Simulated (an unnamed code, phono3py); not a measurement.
# CaF2 (Fluorite, Fm-3m): solver, mesh and scattering choices in phono3py, part 4 of 5

The second- and third-order constants of CaF2 (Fluorite) come from an earlier supercell run; what does phono3py make of them?

Experimental results on record:
- thermal conductivity 9.76 W/m/K near room temperature (given in “Predicting the lattice thermal conductivity of solids by solving the Boltzmann transport equation: AFLOW - AAPL an automated, accurate and efficient framework”, 2017, arXiv:1611.05481)

The unnamed code and phono3py 4.10.0; DFT r2SCAN, scalar-relativistic, plane waves, PAW; PAW set soft_1 (the session's first sound run).

So far, κ at 300 K (W/m/K): step 3 (relaxation-time solution) 11.6; step 12 (boundary mean free path 1 micrometre) 11.1; step 13 (boundary mean free path 10 micrometre) 11.5; step 14 (q-mesh of the transport sums 15×15×15, solver LBTE) 11.7; step 15 (solver RTA with coherences (SMM19)) 12.1.

## 16. Gaussian smearing, third order supercell 3×3×3, supercell 6×6×6

Level of this step: DFT r2SCAN, scalar-relativistic, plane waves, PAW; PAW set soft_1; phono3py on the unnamed code's force constants (phono3py).

A Gaussian replaces the tetrahedron method for energy conservation; its width must match the mesh.

The input, phono3py.yaml:

```yaml
phono3py:
  version: "4.10.0"
  frequency_unit_conversion_factor: 15.633302
  symmetry_tolerance: 1.00000e-05

physical_unit:
  atomic_mass: "AMU"
  length: "angstrom"

space_group:
  type: "Fm-3m"
  number: 225
  Hall_symbol: "-F 4 2 3"

primitive_matrix:
- [  1.000000000000000,  0.000000000000000,  0.000000000000000 ]
- [  0.000000000000000,  1.000000000000000,  0.000000000000000 ]
- [  0.000000000000000,  0.000000000000000,  1.000000000000000 ]

supercell_matrix:
- [   3,   0,   0 ]
- [   0,   3,   0 ]
- [   0,   0,   3 ]

# [primitive_cell block left out]
unit_cell:
  lattice:
  - [     0.000000000000000,     2.720237807300000,     2.720237807300000 ] # a
  - [     2.720237807300000,     0.000000000000000,     2.720237807300000 ] # b
  - [     2.720237807300000,     2.720237807300000,     0.000000000000000 ] # c
  points:
  - symbol: Ca # 1
    coordinates: [  0.000000000000000,  0.000000000000000,  0.000000000000000 ]
    mass: 40.078000
    reduced_to: 1
  - symbol: F # 2
    coordinates: [  0.250000000000000,  0.250000000000000,  0.250000000000000 ]
    mass: 18.998403
    reduced_to: 2
  - symbol: F # 3
    coordinates: [  0.750000000000000,  0.750000000000000,  0.750000000000000 ]
    mass: 18.998403
    reduced_to: 3

# [supercell block left out]
phonon_supercell_matrix:
- [   6,   0,   0 ]
- [   0,   6,   0 ]
- [   0,   0,   6 ]

# [phonon_primitive_cell block left out]
# [phonon_supercell block left out]
nac:
  born_effective_charge:
  - # 1 (Ca)
    - [  2.344239442536010,  0.000000000000000,  0.000000000000000 ]
    - [  0.000000000000000,  2.344239442536010,  0.000000000000000 ]
    - [  0.000000000000000,  0.000000000000000,  2.344239442536010 ]
  - # 2 (F)
    - [ -1.172119721268005,  0.000000000000000,  0.000000000000000 ]
    - [  0.000000000000000, -1.172119721268005,  0.000000000000000 ]
    - [  0.000000000000000,  0.000000000000000, -1.172119721268005 ]
  - # 3 (F)
    - [ -1.172119721268005,  0.000000000000000,  0.000000000000000 ]
    - [  0.000000000000000, -1.172119721268005,  0.000000000000000 ]
    - [  0.000000000000000,  0.000000000000000, -1.172119721268005 ]
  dielectric_constant:
    - [  2.190861167257625,  0.000000000000000,  0.000000000000000 ]
    - [  0.000000000000000,  2.190861167257625,  0.000000000000000 ]
    - [  0.000000000000000,  0.000000000000000,  2.190861167257626 ]
  unit_conversion_factor: 14.399645
```

Launch:

```console
> phono3py phono3py.yaml --mesh 19 19 19 --br --isotope --sigma 0.05 --ts 100 300 600
```

The log of the run:

```text
[banner, memory and clock lines left out]
Rust backend (phonors) using rayon (8 threads).
Running in phono3py.load mode.
Spglib version 2.8.0
----------------------------- General settings -----------------------------
Run mode: conductivity-RTA
HDF5 data compression filter: gzip
Crystal structure was read from "phono3py.yaml".
Supercell (dim): [3 3 3]
Phonon supercell (dim-fc2): [6 6 6]
Primitive matrix:
  [1. 0. 0.]
  [0. 1. 0.]
  [0. 0. 1.]
Spacegroup: Fm-3m (225)
Use -v option to watch primitive cell, unit cell, and supercell structures.
NAC parameters were read from "phono3py.yaml".
fc3 was read from "fc3.hdf5".
fc2 was read from "fc2.hdf5".
----------------------------- Force constants ------------------------------
Max drift of fc3: -0.00000600 (xyz) -0.00000600 (xyz) -0.00000600 (xyz)
Max drift of fc2: -0.00002600 (zz) -0.00002600 (zz)
--------------------------- Calculation settings ---------------------------
Non-analytical term correction (NAC): True
NAC unit conversion factor:  14.39964
BZ integration: Smearing=0.05
Temperature:  100.0  300.0  600.0
Cutoff frequency: 0.01
Mesh sampling: [ 19 19 19 ]
Generating grid system ... [ 19 19 19 ]
fc3-r2q-transformation over three atoms: True
--------------------------- Phonon calculations ----------------------------
  PRB 50, 13035(R) (1994), PRB 55, 10355 (1997)
  G-cutoff distance: 1.21, Number of G-points: 307, Lambda: 0.19
Running harmonic phonon calculations...
-------------------- Lattice thermal conductivity (RTA) --------------------
Running heat capacity calculations...
Running velocity calculations...
Running isotope scattering calculations sigma=0.05...
======================= Grid point 0 (1/220) =======================
q-point: ( 0.00  0.00  0.00)
Boundary mean free path (millimeter): 1000.000
Mass variance parameters: 2.98e-04 0.00e+00 0.00e+00
Number of triplets: 220
Frequency     group velocity (x, y, z)     |gv|
  -0.010   (   0.000    0.000    0.000)    0.000
  -0.010   (   0.000    0.000    0.000)    0.000
  -0.010   (   0.000    0.000    0.000)    0.000
   7.873   (   0.000    0.000    0.000)    0.000
   7.873   (   0.000    0.000    0.000)    0.000
   7.873   (   0.000    0.000    0.000)    0.000
   9.834   (   0.000    0.000    0.000)    0.000
   9.834   (   0.000    0.000    0.000)    0.000
   9.834   (   0.000    0.000    0.000)    0.000
======================= Grid point 1 (2/220) =======================
q-point: ( 0.05  0.00  0.00)
Boundary mean free path (millimeter): 1000.000
Mass variance parameters: 2.98e-04 0.00e+00 0.00e+00
Number of triplets: 670
Frequency     group velocity (x, y, z)     |gv|
   0.675   ( -23.115   23.115   23.115)   40.037
   0.675   ( -23.115   23.115   23.115)   40.037
   1.090   ( -37.459   37.459   37.459)   64.881
   7.877   (  -0.266    0.266    0.266)    0.461
   7.877   (  -0.266    0.266    0.266)    0.461
   9.816   (   1.259   -1.259   -1.259)    2.181
   9.816   (   1.259   -1.259   -1.259)    2.181
[...]
[217 grid points left out]
======================= Grid point 1647 (220/220) =======================
q-point: (-0.26  0.47  0.21)
Boundary mean free path (millimeter): 1000.000
Mass variance parameters: 2.98e-04 0.00e+00 0.00e+00
Number of triplets: 1810
Frequency     group velocity (x, y, z)     |gv|
[...]
5.137   (  -8.952   -6.265    0.000)   10.927
   5.987   (   9.090    0.703   -0.000)    9.117
   7.687   (  -6.575   29.410   -0.000)   30.136
   7.883   (   1.026  -11.091    0.000)   11.138
   8.262   (   1.518   16.963   -0.000)   17.031
   8.552   (  -1.793  -33.168    0.000)   33.217
  10.634   (   2.132    2.598   -0.000)    3.361
  11.374   (   0.540   -2.044    0.000)    2.114
=================== End of collection of collisions ===================
----------- Thermal conductivity (W/m-k) for sigma=0.05 -----------
#  T(K)        xx         yy         zz         yz         xz         xy
  100.0      44.537     44.537     44.537     -0.000     -0.000      0.000
  300.0      11.655     11.655     11.655     -0.000     -0.000      0.000
  600.0       5.776      5.776      5.776     -0.000     -0.000      0.000

Thermal conductivity related properties and sigma 0.05
were written into "kappa-m191919-s0.05.hdf5".
Summary of calculation was written in "phono3py.yaml".
```

Run time: 1.8 min. Hardware: 8 threads of Arm Neoverse V2, shared host; peak memory 0.17 GiB.

Numbers from this step:

| Item | Value |
| --- | --- |
| κ at 300 K | 11.65 W/m/K |
| κ xx, yy, zz at 300 K | 11.65, 11.65, 11.65 W/m/K |

W/m/K. Kappa, by row:

| T (K) | xx | yy | zz | yz | xz | xy |
| --- | --- | --- | --- | --- | --- | --- |
| 100 | 44.54 | 44.54 | 44.54 | 0 | 0 | 0 |
| 300 | 11.65 | 11.65 | 11.65 | 0 | 0 | 0 |
| 600 | 5.776 | 5.776 | 5.776 | 0 | 0 | 0 |

With a width of 0.05 THz κ at 300 K is 11.7 W/(m K), +0.8 % from the tetrahedron value.

## 17. Gaussian smearing, third order supercell 3×3×3, supercell 6×6×6 (run 2)

A Gaussian replaces the tetrahedron method for energy conservation; its width must match the mesh.

phono3py.yaml is that of step 16.

Launch:

```console
> phono3py phono3py.yaml --mesh 19 19 19 --br --isotope --sigma 1 --ts 100 300 600
```

The log of the run:

```text
[banner, memory and clock lines left out]
Rust backend (phonors) using rayon (8 threads).
Running in phono3py.load mode.
Spglib version 2.8.0
----------------------------- General settings -----------------------------
Run mode: conductivity-RTA
HDF5 data compression filter: gzip
Crystal structure was read from "phono3py.yaml".
Supercell (dim): [3 3 3]
Phonon supercell (dim-fc2): [6 6 6]
Primitive matrix:
  [1. 0. 0.]
  [0. 1. 0.]
  [0. 0. 1.]
Spacegroup: Fm-3m (225)
Use -v option to watch primitive cell, unit cell, and supercell structures.
[...]
10.634   (   2.132    2.598   -0.000)    3.361
  11.374   (   0.540   -2.044    0.000)    2.114
=================== End of collection of collisions ===================
----------- Thermal conductivity (W/m-k) for sigma=1.0 -----------
#  T(K)        xx         yy         zz         yz         xz         xy
  100.0      42.711     42.711     42.711     -0.000     -0.000      0.000
  300.0      10.893     10.893     10.893     -0.000     -0.000      0.000
  600.0       5.370      5.370      5.370     -0.000     -0.000      0.000

Thermal conductivity related properties and sigma 1.0
were written into "kappa-m191919-s1.hdf5".
Summary of calculation was written in "phono3py.yaml".
```

Run time: 1.8 min. Hardware: 8 threads; peak memory 0.17 GiB; 10 min of CPU time.

This step gave:

| Item | Value |
| --- | --- |
| κ at 300 K | 10.89 W/m/K |
| κ xx, yy, zz at 300 K | 10.89, 10.89, 10.89 W/m/K |

With a width of 1 THz κ at 300 K is 10.9 W/(m K), -5.8 % from the tetrahedron value; a width this large blurs energy conservation.

Between step 16 and this run (sigma 1 THz) the value for the κ at 300 K moves from 11.7 W/m/K to 10.9 W/m/K (-7 %).

## 18. Two-phonon phase space, third order supercell 3×3×3, supercell 6×6×6

The two-phonon density of states counts the channels open to a mode, without matrix elements.

phono3py.yaml is that of step 17.

Launch:

```console
> phono3py phono3py.yaml --mesh 23 23 23 --jdos --gp 0 --num-freq-points 80
```

The log of the run:

```text
[banner, memory and clock lines left out]
Rust backend (phonors) using rayon (8 threads).
Running in phono3py.load mode.
Spglib version 2.8.0
----------------------------- General settings -----------------------------
Run mode: jdos
HDF5 data compression filter: gzip
Crystal structure was read from "phono3py.yaml".
Supercell (dim): [3 3 3]
Phonon supercell (dim-fc2): [6 6 6]
Primitive matrix:
  [1. 0. 0.]
  [0. 1. 0.]
  [0. 0. 1.]
Spacegroup: Fm-3m (225)
Use -v option to watch primitive cell, unit cell, and supercell structures.
NAC parameters were read from "phono3py.yaml".
fc3 was read from "fc3.hdf5".
fc2 was read from "fc2.hdf5".
----------------------------- Force constants ------------------------------
Max drift of fc3: -0.00000600 (xyz) -0.00000600 (xyz) -0.00000600 (xyz)
Max drift of fc2: -0.00002600 (zz) -0.00002600 (zz)
--------------------------- Calculation settings ---------------------------
Non-analytical term correction (NAC): True
NAC unit conversion factor:  14.39964
BZ integration: Tetrahedron-method
Cutoff frequency: 0.01
Number of frequency sampling points: 80
Mesh sampling: [ 23 23 23 ]
Generating grid system ... [ 23 23 23 ]
  PRB 50, 13035(R) (1994), PRB 55, 10355 (1997)
  G-cutoff distance: 1.21, Number of G-points: 307, Lambda: 0.19
--------------------------------- Joint DOS ---------------------------------
Running harmonic phonon calculations...
======================= Grid point 0 (1/1) =======================
q-point: ( 0.00  0.00  0.00)
Number of triplets: 364
Frequency
  -0.010
  -0.010
  -0.010
   7.873
   7.873
   7.873
   9.834
   9.834
   9.834
Tetrahedron method is used.
Calculations at 80 frequency points are divided into 8 batches.
1/8: [ 1  2  3  4  5  6  7  8  9 10]
2/8: [11 12 13 14 15 16 17 18 19 20]
3/8: [21 22 23 24 25 26 27 28 29 30]
4/8: [31 32 33 34 35 36 37 38 39 40]
5/8: [41 42 43 44 45 46 47 48 49 50]
6/8: [51 52 53 54 55 56 57 58 59 60]
7/8: [61 62 63 64 65 66 67 68 69 70]
8/8: [71 72 73 74 75 76 77 78 79 80]
JDOS is written into "jdos-m232323-g0.dat".
```

Wall time 5.1 s (8 threads); peak memory 0.19 GiB; 5.7 s of CPU time.

The joint density of states at Gamma has structure finer than the step of the table below, so its rows give means over 2.5 THz, whole bins alone (the curve runs from 0 to 28.6 THz). Peaks (THz: height): absorption class 0.36: 18.0; decay class 16.29: 11.0, 18.83: 7.22.

The joint density of states at Gamma by frequency; means over each step:

| frequency (THz) | absorption class (1/THz) | decay class (1/THz) |
| --- | --- | --- |
| 2.5 | 12.4 | 0.0475 |
| 5.0 | 7.51 | 0.195 |
| 7.5 | 1.89 | 0.566 |
| 10.0 | 0.350 | 2.81 |
| 12.5 | 0.0847 | 6.59 |
| 15.0 | 4.1e-5 | 8.09 |
| 17.5 | 0 | 7.71 |
| 20.0 | 0 | 4.23 |
| 22.5 | 0 | 1.54 |
| 25.0 | 0 | 0.186 |

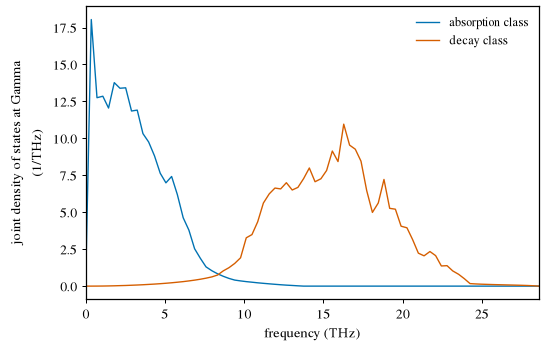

Joint density of states at Gamma, plotted against frequency.

## 19. Without the dipole term, third order supercell 3×3×3, supercell 6×6×6

Dropping the dipole term tests how much its part of the interpolation matters for κ.

phono3py.yaml is that of step 18.

Launch:

```console
> phono3py phono3py.yaml --mesh 19 19 19 --br --isotope --nonac --ts 100 300 600
```

The log of the run:

```text
Rust backend (phonors) using rayon (8 threads).
Running in phono3py.load mode.
Spglib version 2.8.0
----------------------------- General settings -----------------------------
Run mode: conductivity-RTA
HDF5 data compression filter: gzip
Crystal structure was read from "phono3py.yaml".
Supercell (dim): [3 3 3]
Phonon supercell (dim-fc2): [6 6 6]
Primitive matrix:
  [1. 0. 0.]
  [0. 1. 0.]
  [0. 0. 1.]
Spacegroup: Fm-3m (225)
Use -v option to watch primitive cell, unit cell, and supercell structures.
fc3 was read from "fc3.hdf5".
fc2 was read from "fc2.hdf5".
----------------------------- Force constants ------------------------------
Max drift of fc3: -0.00000600 (xyz) -0.00000600 (xyz) -0.00000600 (xyz)
Max drift of fc2: -0.00002600 (zz) -0.00002600 (zz)
--------------------------- Calculation settings ---------------------------
BZ integration: Tetrahedron-method
Temperature:  100.0  300.0  600.0
Cutoff frequency: 0.01
Mesh sampling: [ 19 19 19 ]
Generating grid system ... [ 19 19 19 ]
fc3-r2q-transformation over three atoms: True
--------------------------- Phonon calculations ----------------------------
Running harmonic phonon calculations...
-------------------- Lattice thermal conductivity (RTA) --------------------
Running heat capacity calculations...
Running velocity calculations...
Running isotope scattering calculations with tetrahedron method...
======================= Grid point 0 (1/220) =======================
q-point: ( 0.00  0.00  0.00)
Boundary mean free path (millimeter): 1000.000
Mass variance parameters: 2.98e-04 0.00e+00 0.00e+00
Number of triplets: 220
Frequency     group velocity (x, y, z)     |gv|
  -0.010   (   0.000    0.000    0.000)    0.000
  -0.010   (   0.000    0.000    0.000)    0.000
  -0.010   (   0.000    0.000    0.000)    0.000
   7.873   (   0.000    0.000    0.000)    0.000
   7.873   (   0.000    0.000    0.000)    0.000
   7.873   (   0.000    0.000    0.000)    0.000
   9.834   (   0.000    0.000    0.000)    0.000
   9.834   (   0.000    0.000    0.000)    0.000
   9.834   (   0.000    0.000    0.000)    0.000
======================= Grid point 1 (2/220) =======================
q-point: ( 0.05  0.00  0.00)
Boundary mean free path (millimeter): 1000.000
Mass variance parameters: 2.98e-04 0.00e+00 0.00e+00
Number of triplets: 670
Frequency     group velocity (x, y, z)     |gv|
   0.681   ( -23.232   23.232   23.232)   40.239
   0.681   ( -23.232   23.232   23.232)   40.239
   1.087   ( -37.379   37.379   37.379)   64.743
   7.897   (  -1.379    1.379    1.379)    2.388
   7.897   (  -1.379    1.379    1.379)    2.388
   9.173   ( -74.074   74.074   74.074)  128.300
   9.817   (   1.215   -1.215   -1.215)    2.105
[...]
[217 grid points left out]
======================= Grid point 1647 (220/220) =======================
q-point: (-0.26  0.47  0.21)
Boundary mean free path (millimeter): 1000.000
Mass variance parameters: 2.98e-04 0.00e+00 0.00e+00
Number of triplets: 1810
Frequency     group velocity (x, y, z)     |gv|
[...]
5.153   (  -8.918   -6.002    0.000)   10.749
   6.020   (   8.800    1.151   -0.000)    8.875
   7.647   (  -6.773   30.174   -0.000)   30.925
   7.857   (   1.245  -14.980    0.000)   15.031
   8.283   (   1.557   20.091   -0.000)   20.151
   8.576   (  -0.987  -32.809    0.000)   32.823
  10.617   (   2.026    2.611   -0.000)    3.305
  11.349   (   0.454   -2.422    0.000)    2.464
=================== End of collection of collisions ===================
----------- Thermal conductivity (W/m-k) with tetrahedron method -----------
#  T(K)        xx         yy         zz         yz         xz         xy
  100.0      43.894     43.894     43.894     -0.000     -0.000      0.000
  300.0      11.742     11.742     11.742     -0.000     -0.000      0.000
  600.0       5.844      5.844      5.844     -0.000     -0.000      0.000

Thermal conductivity related properties were written into
"kappa-m191919.hdf5".
Summary of calculation was written in "phono3py.yaml".
```

Wall time 1.9 min (8 threads); peak memory 0.17 GiB.

This step gave:

| Property | Result |
| --- | --- |
| κ at 300 K | 11.74 W/m/K |
| κ xx, yy, zz at 300 K | 11.74, 11.74, 11.74 W/m/K |

W/m/K. Kappa, by row:

| T (K) | xx | yy | zz | yz | xz | xy |
| --- | --- | --- | --- | --- | --- | --- |
| 100 | 43.89 | 43.89 | 43.89 | 0 | 0 | 0 |
| 300 | 11.74 | 11.74 | 11.74 | 0 | 0 | 0 |
| 600 | 5.844 | 5.844 | 5.844 | 0 | 0 | 0 |

κ at 300 K goes from 11.6 to 11.7 W/(m K). Only the interpolation between the solved wavevectors changes, and the fewer these are, the more it matters.

[end of part 4 of 5]

[Logs are printed without paths, hosts, clocks, repeated set-up lines and the standing remarks that a program may print on its own settings, such as how far it seeks lower states.]

[Hosts, paths, dates, database ids (printed as entryN), source tags and the programs' standing remarks are cut or masked in the printed files.]

[A step with changed settings may run another functional than the one named; its input shows which.]
